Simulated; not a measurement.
# Vibrational spectrum of crystalline TaC

TaC, cubic, space group Fm3̄m (No. 225); a = 4.475 Å. The phonons were computed with PBE by linear response on a 4 × 4 × 4 mesh of wavevectors, at the computed lattice constants. The density of states is smoothed a little.

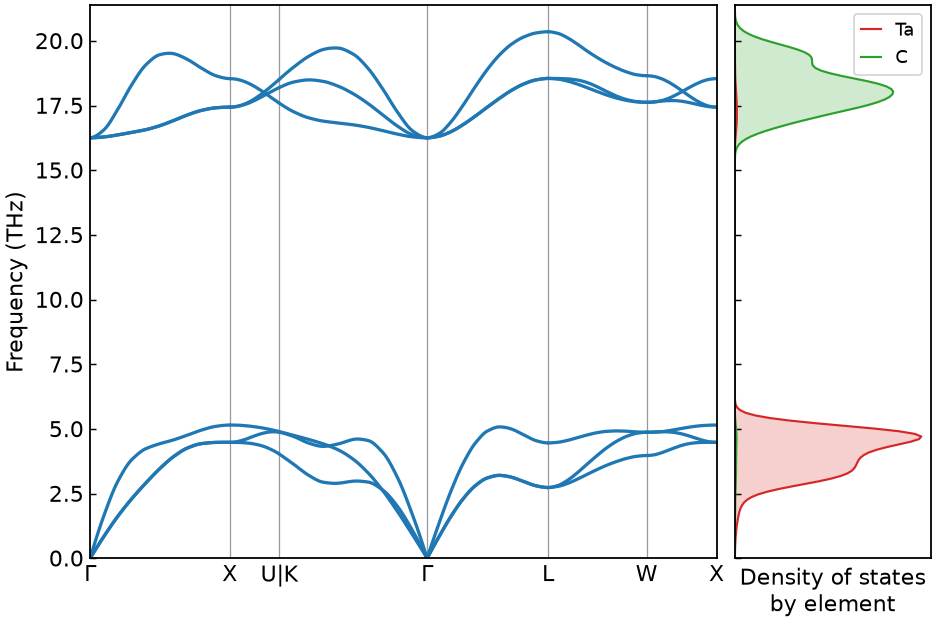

## Questions

1. What is the widest gap in the spectrum on these lines?
2. What is the highest frequency on the path, in THz and in cm⁻¹?
3. Which of the acoustic branches coincide along a line from Γ?
4. How many atoms does the primitive cell hold, judging by the number of branches?

## Answers

1. It runs from 5.15 to 16.25 THz, with three branches below it.
2. 20.35 THz, which is 679 cm⁻¹.
3. Along Γ–X, for example, the two lowest branches coincide: they are the transverse acoustic pair, which reaches 4.48 THz at X.
4. Two: there are 6 branches, three for each atom.

Ta has most of the kinetic energy under the gap (nearly 100 %), C over it (nearly 100 %).

Cost of the run (DFPT phonons, PBE, TaC, 2 atoms, k-mesh 16×16×16, cutoff 420 eV, q-mesh 4×4×4): 3.7 min of wall time on 4 threads of Arm Neoverse V2, shared host.
